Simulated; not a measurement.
# ScCd(100): where in the zone the states lie

A slab of ScCd (space group Pm3̄m) with (100) faces that both end in Cd, which leaves the slab with another make-up than the crystal, 5 atomic planes thick (a = 3.526 Å in the plane). Each panel shows, at one energy, how strongly the states near the surface fill the zone, whose edge is drawn. Computed with PBEsol (a plane-wave cutoff of 420 eV and 10 × 10 × 1 k-points). Energies count from the Fermi level.

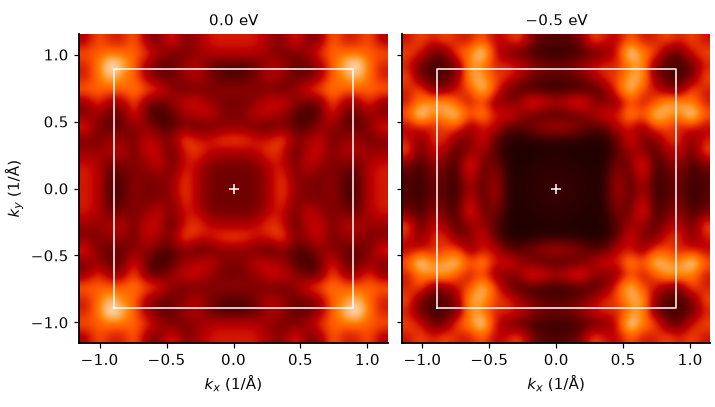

The weight is largest at a corner of the zone for 0.0 eV and 0.9 1/Å from Γ for −0.5 eV.

The maps come from a grid 0.09 1/Å apart, with levels 160 meV wide and colours smoothed between the points, so contours are blurred, and faint weight can be the tail of states at nearby energies. In so thin a slab bulk bands come out as separate lines too, which shift with the thickness. Bright means much weight, and each panel has its own colour scale. Whether ScCd takes this crystal structure at room conditions isn't tested here. Spin–orbit coupling is left out.

What the underlying runs cost (PBEsol, Sc2Cd3, 5 atoms, k-mesh 10×10×1, cutoff 420 eV), all on 4 threads of Intel Xeon at 2.60GHz (Ice Lake), shared host:

| run | wall time |
| --- | --- |
| SCF, states at listed k-points, fields at the nuclei and DOS | 8.6 s |
| SCF and states at listed k-points | 11 s |
